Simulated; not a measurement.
# Bands of NH₄Br along high-symmetry lines

NH₄Br in the cubic space group P4̄3m, with a = 4.000 Å. The bands below were calculated with the PBE functional (a plane-wave cutoff of 420 eV and 6 × 6 × 6 k-points). Dots are the computed points. Zero is the top of the valence band.

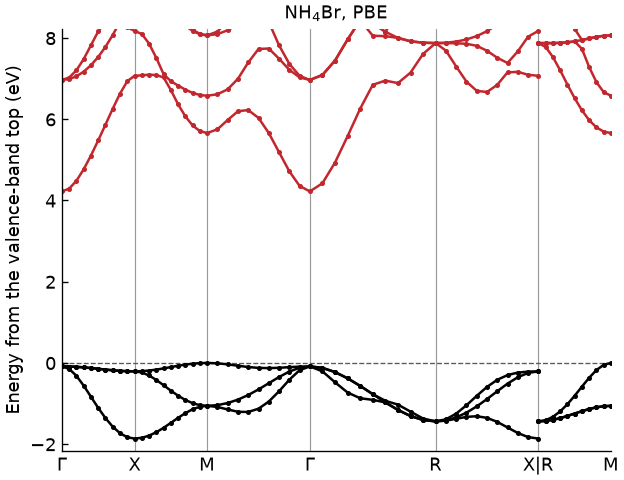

## Questions

1. Where on the path does the valence band peak?
2. Where is the bottom of the conduction band?
3. Is the gap on this path direct, and how large is it?

## Answers

1. At M.
2. At Γ.
3. Indirect, 4.22 eV; the smallest vertical gap is 4.31 eV.

PBE as a rule gives too small a gap, so the measured one is probably larger. Spin–orbit coupling isn't included.

The run (SCF and bands, PBE, H4BrN, 6 atoms, k-mesh 6×6×6, cutoff 420 eV) took 8.2 s on 1 × NVIDIA H100 80GB HBM3 (shared by up to 3 runs) with 3 threads of AMD EPYC 7R13 (Zen 3), shared host.
